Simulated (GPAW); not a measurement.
# Core-hole calculation of the Na K edge in Na on a Li site in LiC, part 2 of 3

Aim: near-edge spectra at the defect, next to it and farther off in Na on a Li site in LiC.

GPAW 26.7.0; X-ray absorption from dipole matrix elements to empty bands, plane-wave PAW LDA.

So far. Step 3 (Ground state of the crystal): The mesh shows a gap of 3.45 eV. The excited electron is kept all the same, which keeps the cell neutral.

## 5. Spectrum with XCH, Na atom 13

The holes are 6.6 Å apart. In GPAW the data set carries the hole's charge, so charge=0 means a charged cell and charge=-1 a neutral one. The excited electron is kept in the cell, where it fills the lowest empty states and screens the hole. After the field has converged, empty bands are computed with the density fixed and the dipole matrix elements are summed.

The absorber has 2 C at 2.39 Å, 2 C at 2.49 Å, 2 C at 2.50 Å and 1 Li at 2.68 Å (7-fold; the defect atom itself).

Contents of xas.py:

```python
import numpy as np
from ase import Atoms
from ase.parallel import parprint, paropen
from gpaw import GPAW, PW, FermiDirac, Mixer, MixerDif, setup_paths
from gpaw.test import gen
setup_paths.insert(0, '.')
gen('Na', name='fch1s', xcname='LDA', corehole=(1, 0, 1), write_xml=True)
from gpaw.mpi import world
world.barrier()

atoms = Atoms('C12NaLi11',
    cell=[[-5.478, 2.4156, 2.7172],
     [-5.478, -2.4156, -2.7172],
     [0, -4.8312, 5.4344]],
    scaled_positions=[[0.4358749, 0.5646642, 0.5644764],
     [0.5871547, 0.7302418, 0.0588907],
     [0.7593402, 0.9072958, 0.5633475],
     [0.9354428, 0.0785679, 0.0593204],
     [0.1014347, 0.2298281, 0.564537],
     [0.2954089, 0.3702671, 0.0780852],
     [0.0624883, 0.9481863, 0.928771],
     [0.2307827, 0.0976039, 0.4362302],
     [0.39607, 0.2695967, 0.9263765],
     [0.5680136, 0.4359049, 0.435833],
     [0.7175991, 0.6029907, 0.9285305],
     [0.910384, 0.7557416, 0.4618682],
     [0.9637287, 0.7018084, 0.1308997],
     [0.1343706, 0.869293, 0.629854],
     [0.2946563, 0.0363237, 0.1322289],
     [0.4624147, 0.2040147, 0.6295106],
     [0.6289252, 0.3713697, 0.132331],
     [0.7967026, 0.5314718, 0.6295109],
     [0.36913, 0.6298519, 0.8634583],
     [0.5289513, 0.7967407, 0.3723232],
     [0.6982349, 0.9678294, 0.8650407],
     [0.8694173, 0.1374751, 0.372325],
     [0.0357839, 0.296438, 0.8635788],
     [0.2107169, 0.4549815, 0.3779518]],
    pbc=True)
atoms.calc = calc = GPAW(legacy_gpaw=True, mode=PW(450, force_complex_dtype=True), xc='LDA', setups={12: 'fch1s'},
    kpts={'size': (2, 2, 2), 'gamma': True}, occupations=FermiDirac(0.04),
    charge=-1, mixer=Mixer(0.1, 5, 50), maxiter=150,
    convergence={'density': 0.0001, 'eigenstates': 1e-6}, txt='scf.txt')
energy = atoms.get_potential_energy() + calc.get_reference_energy()
ef = calc.get_fermi_level()
out = dict(energy=energy, fermi=ef, forces=atoms.get_forces().tolist())
parprint(f'all-electron energy {energy:.4f} eV, Fermi level {ef:.4f} eV')
ev = np.array([[calc.get_eigenvalues(k, s) for k in range(len(calc.get_ibz_k_points()))] for s in range(calc.get_number_of_spins())])
out['homo'], out['lumo'], out['counts'] = ev[ev < ef].max(), ev[ev > ef].min(), sorted(set((ev < ef).sum((0, 2)).tolist()))
out['filled'] = (ev[:, 0] < ef).sum(1).tolist()

from ase.units import Ha
from gpaw.xas import dipole_matrix_elements
nb = int(calc.get_number_of_electrons() / 2) + 135
top, nb = nb, nb + 8 + nb // 12
nscf = calc.fixed_density(kpts={'size': (3, 3, 2), 'gamma': True}, nbands=nb,
    convergence={'bands': top, 'eigenstates': 5e-3}, maxiter=60, txt='nscf.txt')
cell = atoms.cell.array
ops = [cell.T @ U.T @ np.linalg.inv(cell.T) for U in nscf.wfs.kd.symmetry.op_scc]
filled = [33]  # bands filled in the ground state, by spin
E = np.arange(-6, 28, 0.1)
fwhm = np.interp(E, [4, 25], [0.9, 3.5])
Y, X, zero, highest = 0, 0, 1e9, 1e9
for spin in range(nscf.get_number_of_spins()):
    wfs = nscf.wfs
    mine = wfs.bd.get_slice()  # this rank's bands
    A = dipole_matrix_elements(wfs.setups[12])
    eps = np.zeros((wfs.kd.nibzkpts, nb))
    d = np.zeros((3, A.shape[1], wfs.kd.nibzkpts, nb), complex)
    for kpt in wfs.kpt_u:
        if kpt.s == spin and 12 in kpt.P_ani:
            eps[kpt.k, mine] = kpt.eps_n * Ha
            d[:, :, kpt.k, mine] = (kpt.weight * wfs.nspins / 2) ** 0.5 * np.inner(A, kpt.P_ani[12])
    world.sum(eps)
    world.sum(d)
    T = np.einsum('amkn,bmkn->abkn', d, d.conj()).real
    T = sum(np.einsum('ai,ijkn,bj->abkn', R, T, R) for R in ops) / len(ops)
    empty = np.ones_like(eps, bool) & (np.arange(nb) >= filled[spin])
    zero, highest = min(zero, eps[empty].min()), min(highest, eps[:, top - 1].min())
    lines = [(eps, T, empty)] if spin == 0 else lines + [(eps, T, empty)]
for eps, T, empty in lines:
    f = np.einsum('aakn->akn', T).reshape(3, -1)
    x = eps.ravel() - zero
    w = np.interp(x, E, fwhm) / 2.35482
    g = np.exp(-0.5 * ((E[:, None] - x) / w) ** 2) / (w * (2 * np.pi) ** 0.5)
    Y = Y + (f * empty.ravel()) @ g.T
    X = X + (f * ~empty.ravel()) @ g.T
out.update(E=E.round(2).tolist(), xas=Y.tolist(), xes=X.tolist(), zero=zero, valid=highest - zero, nk=len(eps), nb=nb)
for i in range(0, len(E), 10):
    parprint(f'{E[i]:7.2f}', *(f'{v:10.3e}' for v in Y[:, i]))
import json
with paropen('out.json', 'w') as f:
    json.dump(out, f)
```

Run with:

```
$ OMP_NUM_THREADS=1 mpirun -n 4 gpaw python xas.py
```

Numbers of over 12 decimals in the logs are rounded to 6 here.

Log:

```text
Input parameters:
  charge: -1
  convergence: {density: 0.0001,
                eigenstates: 1e-06}
  kpts: {gamma: True,
         size: (2, 2, 2)}
  maxiter: 150
  mixer: {backend: pulay,
          beta: 0.1,
          method: separate,
          nmaxold: 5,
          weight: 50}
  mode: {ecut: 450.000000,
         force_complex_dtype: True,
         name: pw}
  occupations: {fixmagmom: False,
                name: fermi-dirac,
                width: 0.04}
  setups: {12: fch1s}

Initialize ...

[... PAW data sets ...]

Reference energy: -17736.327270  # eV

Spin-paired calculation

[... convergence settings ...]
Symmetries present (total): 1
  [... symmetry matrices ...]

8 k-points: 2 x 2 x 2 Monkhorst-Pack grid + [1/4,1/4,1/4]
8 k-points in the irreducible part of the Brillouin zone
       k-points in crystal coordinates                weights
   0:     0.00000000    0.00000000    0.00000000          1/8
   1:     0.00000000    0.00000000    0.50000000          1/8
   2:     0.00000000    0.50000000    0.00000000          1/8
   3:     0.00000000    0.50000000    0.50000000          1/8
   4:     0.50000000    0.00000000    0.00000000          1/8
   5:     0.50000000    0.00000000    0.50000000          1/8
   6:     0.50000000    0.50000000    0.00000000          1/8
   7:     0.50000000    0.50000000    0.50000000          1/8

Wave functions: Plane wave expansion
  Cutoff energy: 450.000 eV
  Number of coefficients (min, max): 6208, 6257
  Pulay-stress correction: 0.000000 eV/Ang^3 (de/decut=0.000000)
  Using FFTW library
  Wavefunction extrapolation:
    Improved wavefunction reuse through dual PAW basis

Occupation numbers: Fermi-Dirac:
  width: 0.0400  # eV

Eigensolver
   Davidson(niter=2)

Densities:
  Coarse grid: 35*35*36 grid
  Fine grid: 70*70*72 grid
  Total Charge: 0.000000

Density mixing:
  Method: separate
  Backend: pulay
  Linear mixing parameter: 0.1
  old densities: 5
  Width of damping distribution: 1.1
  Damping of long wavelength oscillations: 50

[... Hamiltonian set-up ...]
Number of atoms: 24
Number of atomic orbitals: 99
Number of bands in calculation: 45
Number of valence electrons: 67
Bands to converge: occupied

... initialized

Initializing position-dependent things.

Density initialized from atomic densities
Creating initial wave functions:
  45 bands from LCAO basis set

                    Li
             C Li     CLi
          C        C        C
        LiC Na   LiC Li   LiC Li

               Li      LiC
                CLi

Atomic positions and initial magnetic moments

Positions:
   0 C     -5.480953   -3.038202    2.717644    ( 0.0000,  0.0000,  0.0000)
   1 C     -7.216698   -0.630154   -0.068761    ( 0.0000,  0.0000,  0.0000)
   2 C     -9.129832   -3.079046    2.659431    ( 0.0000,  0.0000,  0.0000)
   3 C     -5.554751    1.783278    2.650671    ( 0.0000,  0.0000,  0.0000)
   4 C     -1.814658   -3.037538    2.719049    ( 0.0000,  0.0000,  0.0000)
   5 C     -3.646573   -0.558073    0.220942    ( 0.0000,  0.0000,  0.0000)
   6 C     -5.536475   -6.626571    2.640695    ( 0.0000,  0.0000,  0.0000)
[...]
21 Li    -5.515757   -0.030697    4.012196    ( 0.0000,  0.0000,  0.0000)
  22 Li    -1.819912   -4.801758    3.984783    ( 0.0000,  0.0000,  0.0000)
  23 Li    -3.646696   -2.416006    1.390225    ( 0.0000,  0.0000,  0.0000)

Unit cell:
           periodic     x           y           z      points  spacing
  1. axis:    yes   -5.478000    2.415600    2.717200    35     0.1723
  2. axis:    yes   -5.478000   -2.415600   -2.717200    35     0.1723
  3. axis:    yes    0.000000   -4.831200    5.434400    36     0.2006

  Lengths:   6.574708   6.574708   7.271396
  Angles:   93.713198  86.286802  67.143723

Effective grid spacing dv^(1/3) = 0.1868

iter:   1  -158.390752
iter:   2  -155.362551   -1.42  -0.80
iter:   3  -150.558137   -0.62  -0.87
iter:   4  -150.399582   -1.86  -1.25
iter:   5  -150.205900   -2.05  -1.28
iter:   6  -150.272915   -2.02  -1.64
iter:   7  -150.170379   -2.09  -1.71
iter:   8  -150.146259   -2.97  -2.09
iter:   9  -150.143377c  -4.18  -2.38
iter:  10  -150.144673c  -4.12  -2.71
iter:  11  -150.143401c  -4.79  -2.67
iter:  12  -150.143137c  -4.98  -2.98
iter:  13  -150.143115c  -5.76  -3.24
iter:  14  -150.143107c  -6.23c -3.48
iter:  15  -150.143132c  -6.71c -3.60
iter:  16  -150.143127c  -6.82c -3.77
iter:  17  -150.143127c  -6.75c -3.87
iter:  18  -150.143124c  -7.72c -4.15c

Converged after 18 iterations.

Dipole moment: (-4.470818, 2.387122, -3.217348) |e|*Ang

Energy contributions relative to reference atoms: (reference = -17736.327270)

Kinetic:       +138.363920
Potential:     -140.439490
External:        +0.000000
XC:            -147.938916
Entropy (-ST):   -0.021772
Local:           -0.117753
SIC:             +0.000000
--------------------------
Free energy:   -150.154010
Extrapolated:  -150.143124

Showing only first 2 kpts
 Kpt  Band  Eigenvalues  Occupancy
  0    31     -0.01913    2.00000
  0    32      0.11459    2.00000
  0    33      3.29590    1.99629
  0    34      4.28611    0.00000

  1    31     -0.15055    2.00000
  1    32     -0.05975    2.00000
  1    33      3.94638    0.00009
[...]
Fermi level: 3.54740

No gap
No difference between direct/indirect transitions

Forces in eV/Ang:
  0 C     0.00429   -0.51226   -0.00396
  1 C    -0.48184   -1.27783    0.36909
  2 C     0.00490   -0.45528    0.20499
  3 C     0.47891   -1.25350    0.36627
  4 C    -0.00758   -0.51195   -0.00762
  5 C     0.00360   -1.62762   -1.02691
  6 C     0.52867    1.23071    0.40173
[...]
21 Li   -0.10708   -0.08984   -0.04379
 22 Li    0.04999    0.08742   -0.01926
 23 Li   -0.00281    0.00978    0.36879
Scalar-relativistic atomic LDA calculation for Na (Sodium, Z=11)
Core hole in 1s state (1s occupation: 1.0)
450 radial gridpoints.
|------------------------------------------------|
|------------------------------------------------|
[... the atom generator's iteration count ...]

Energy contributions:
-------------------------
Kinetic:     +121.598735
XC:           -10.904363
Potential:   -232.518379
-------------------------
Total:       -121.824006

state      eigenvalue         ekin         rmax
-----------------------------------------------
1s^1.0 :   -41.898740    58.420191        0.092
2s^2.0 :    -3.051968     8.014323        0.573
2p^6.0 :    -2.078988     7.713186        0.480
3s^1.0 :    -0.412699     0.870779        2.410
3p^0.0 :    -0.267113     0.628259        2.891
-----------------------------------------------
(units: Bohr and Hartree)

Generating PAW setup
Kinetic energy of the core from tauc = 74.568592
Cutoffs:
rc(s)=2.270
rc(p)=2.300
rc(d)=2.340
rc(vbar)=2.330
rc(comp)=2.230
rc(nct)=2.340

Kinetic energy of the core states: 74.448837
Charge: 1.0
Core electrons: 3.0
Valence electrons: 7.0
Pseudo-core charge: 0.075315
Shape function alpha=2.011
Pseudo-electron charge 1.446913
state    eigenvalue         norm
--------------------------------
3s(1) :    -0.412699     1.033249
*s    :     0.587301
2p(6) :    -2.078988     0.056391
3p(0) :    -0.267113     0.997619
*d    :     0.000000
--------------------------------

Diagonalizing with gridspacing h=0.050

state   all-electron     PAW
-------------------------------
3s:      -0.412699    -0.412767
2p:      -2.078988    -2.079210
*d:                   -0.106617
*f:                   -0.023408
-------------------------------
all-electron energy -17886.4704 eV, Fermi level 3.5474 eV
[...]
25.00  5.252e-06  4.349e-06  4.116e-06
  26.00  5.480e-06  4.377e-06  4.132e-06
  27.00  5.998e-06  4.448e-06  4.292e-06
```

Elapsed: 90 s, on 4 MPI ranks of Arm Neoverse V1, shared host; peak memory 0.39 GiB.

The Na K spectrum, Na atom 13, excited-electron core hole (neutral cell) (energy from the bottom of the conduction band, which holds the excited electron; intensity scaled to a mean of 1 over the first 20 eV):

```tsv
E (eV)	isotropic	ε ∥ x	ε ∥ y	ε ∥ z
-2.0	0.00	0.00	0.00	0.00
-0.5	0.06	0.02	0.15	0.00
1.0	0.68	0.41	1.36	0.27
2.5	0.38	0.46	0.50	0.18
4.0	1.21	1.45	0.19	1.98
5.5	1.03	1.34	0.45	1.31
7.0	1.24	1.16	1.30	1.26
8.5	1.24	1.25	1.51	0.97
10.0	0.90	1.24	0.85	0.62
11.5	1.43	1.79	1.45	1.04
13.0	1.62	1.27	2.05	1.54
14.5	1.39	1.05	1.46	1.66
16.0	1.06	0.71	0.97	1.51
17.5	0.58	0.42	0.63	0.69
19.0	0.39	0.29	0.45	0.41
20.5	0.38	0.34	0.39	0.40
22.0	0.39	0.43	0.36	0.37
23.5	0.40	0.47	0.38	0.36
25.0	0.40	0.45	0.38	0.36
```

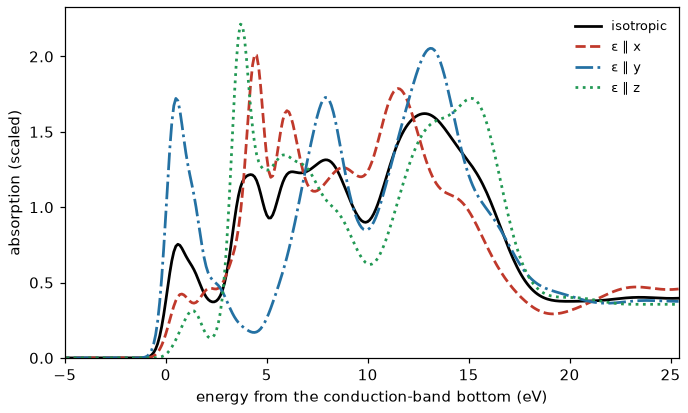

The Na K edge, Na atom 13, excited-electron core hole (neutral cell): main maxima at 4.2, 7.9 and 12.8 eV.

Main maxima below 24 eV (height): 0.6 eV (0.75), 4.2 eV (1.22), 7.9 eV (1.31) and 12.8 eV (1.62). A K edge sees empty p states on the absorber.

The total-energy difference is 1076.02 eV. One term is added: -11.92 eV, since the hole is spin-paired here and a spin-polarised one costs that much less in the free atom (computed apart). The photon energy is then 1064.10 eV. The tabulated edge of the element is 1070.8 eV. The functional leaves an error in such absolute values: in the free atom LDA prices this hole 5.9 eV below PBE (computed apart), and PBE is itself good to a few eV.

## 6. Reference energy of the cell

The absorbing element, whose data set is made anew, changes for the next run, so it gets a reference energy of its own.

Contents of scf.py:

```python
import numpy as np
from ase import Atoms
from ase.parallel import parprint, paropen
from gpaw import GPAW, PW, FermiDirac, Mixer, MixerDif, setup_paths
from gpaw.test import gen
setup_paths.insert(0, '.')
gen('C', name='nch1s', xcname='LDA', corehole=(1, 0, 0), write_xml=True)
from gpaw.mpi import world
world.barrier()

atoms = Atoms('C12NaLi11',
    cell=[[-5.478, 2.4156, 2.7172],
     [-5.478, -2.4156, -2.7172],
     [0, -4.8312, 5.4344]],
    scaled_positions=[[0.4358749, 0.5646642, 0.5644764],
     [0.5871547, 0.7302418, 0.0588907],
     [0.7593402, 0.9072958, 0.5633475],
     [0.9354428, 0.0785679, 0.0593204],
     [0.1014347, 0.2298281, 0.564537],
     [0.2954089, 0.3702671, 0.0780852],
     [0.0624883, 0.9481863, 0.928771],
     [0.2307827, 0.0976039, 0.4362302],
     [0.39607, 0.2695967, 0.9263765],
     [0.5680136, 0.4359049, 0.435833],
     [0.7175991, 0.6029907, 0.9285305],
     [0.910384, 0.7557416, 0.4618682],
     [0.9637287, 0.7018084, 0.1308997],
     [0.1343706, 0.869293, 0.629854],
     [0.2946563, 0.0363237, 0.1322289],
     [0.4624147, 0.2040147, 0.6295106],
     [0.6289252, 0.3713697, 0.132331],
     [0.7967026, 0.5314718, 0.6295109],
     [0.36913, 0.6298519, 0.8634583],
     [0.5289513, 0.7967407, 0.3723232],
     [0.6982349, 0.9678294, 0.8650407],
     [0.8694173, 0.1374751, 0.372325],
     [0.0357839, 0.296438, 0.8635788],
     [0.2107169, 0.4549815, 0.3779518]],
    pbc=True)
atoms.calc = calc = GPAW(legacy_gpaw=True, mode=PW(450, force_complex_dtype=True), xc='LDA', setups={5: 'nch1s'},
    kpts={'size': (2, 2, 2), 'gamma': True}, occupations=FermiDirac(0.02),
    charge=0, mixer=Mixer(0.1, 5, 50), maxiter=150,
    convergence={'density': 0.0001, 'eigenstates': 1e-6}, txt='scf.txt')
energy = atoms.get_potential_energy() + calc.get_reference_energy()
ef = calc.get_fermi_level()
out = dict(energy=energy, fermi=ef, forces=atoms.get_forces().tolist())
parprint(f'all-electron energy {energy:.4f} eV, Fermi level {ef:.4f} eV')
ev = np.array([[calc.get_eigenvalues(k, s) for k in range(len(calc.get_ibz_k_points()))] for s in range(calc.get_number_of_spins())])
out['homo'], out['lumo'], out['counts'] = ev[ev < ef].max(), ev[ev > ef].min(), sorted(set((ev < ef).sum((0, 2)).tolist()))
out['filled'] = (ev[:, 0] < ef).sum(1).tolist()
import json
with paropen('out.json', 'w') as f:
    json.dump(out, f)
```

Run with:

```
$ OMP_NUM_THREADS=1 mpirun -n 4 gpaw python scf.py
```

Log:

```text
Input parameters:
  convergence: {density: 0.0001,
                eigenstates: 1e-06}
  kpts: {gamma: True,
         size: (2, 2, 2)}
  maxiter: 150
  mixer: {backend: pulay,
          beta: 0.1,
          method: separate,
          nmaxold: 5,
          weight: 50}
  mode: {ecut: 450.000000,
         force_complex_dtype: True,
         name: pw}
  occupations: {fixmagmom: False,
                name: fermi-dirac,
[...]
--------------------------------
2s(2) :    -0.501207     1.045313
*s    :     0.498793
2p(2) :    -0.198967     0.954320
*p    :     0.801033
*d    :     0.000000
--------------------------------

Diagonalizing with gridspacing h=0.050

state   all-electron     PAW
-------------------------------
2s:      -0.501207    -0.501829
2p:      -0.198967    -0.199729
*d:                    0.045938
*f:                    0.074849
-------------------------------
all-electron energy -18962.4906 eV, Fermi level 0.8613 eV
[key lines of the parts left out:]
Converged after 16 iterations.
Dipole moment: (-3.422005, 1.370135, -2.670823) |e|*Ang
Free energy:   -142.454881
Fermi level: 0.86134
```

Wall time 24 s (4 MPI ranks); peak memory 0.33 GiB.

Reference energy: -18962.491 eV with the cores included.

(Continued in part 3 of 3.)

[Banner, clock and machine lines of the logs are left out without a mark of their own.]

[Logs are printed without paths, hosts, clocks, repeated set-up lines and the standing remarks that a program may print on its own settings, such as how far it seeks lower states.]

[Hosts, paths, dates, database ids (printed as entryN), source tags and the programs' standing remarks are cut or masked in the printed files.]

[Lists of maxima count a maximum above −3 eV only where it reaches 4 % of the highest in the window and stands out from its surroundings by 2 % of it (1.5 % where it reaches 55 %); shoulders and weaker maxima are passed over, and of the rest the first, up to two pre-edge ones and the few strongest are named.]
